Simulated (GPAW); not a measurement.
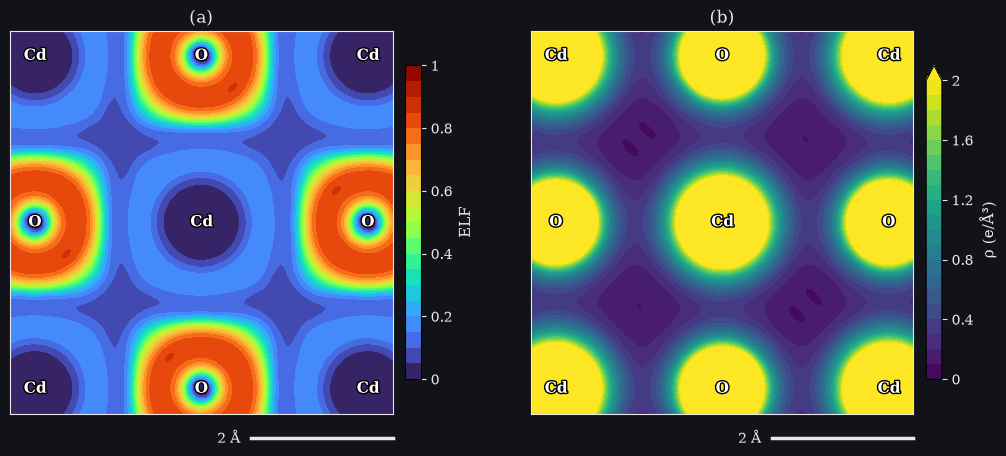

The picture shows: CdO. (a) ELF; (b) valence electron density on the (100) plane of the conventional cell.

Space group Fm-3m; computed pressure about 9 GPa in this cell.

Level of theory: Kohn-Sham DFT of a periodic cell, RPBE, GPAW PAW data sets (gpaw-data 1.2.1) (GPAW 26.7.0).

The density is the valence pseudo-density of a PAW calculation; it isn't the true density close to the nuclei.

### Read the bonding off the picture.

- Atoms in the plane: Cd and O.
- Cd–O (2.35 Å): the density is about 0.36 e/Å³ at the midpoint; the ELF peaks at about 0.85 in the valence shell of O, 0.6 Å from its nucleus, and drops to about 0.10 between the two atoms: no localised pair shows between them.
- Between the atoms the lowest density in this plane is 0.09 e/Å³.

Run time: a run of the GPAW calculation behind this (2 atoms in its input) needed 5.1 s on one thread of Arm Neoverse V1. The host was shared with other jobs.
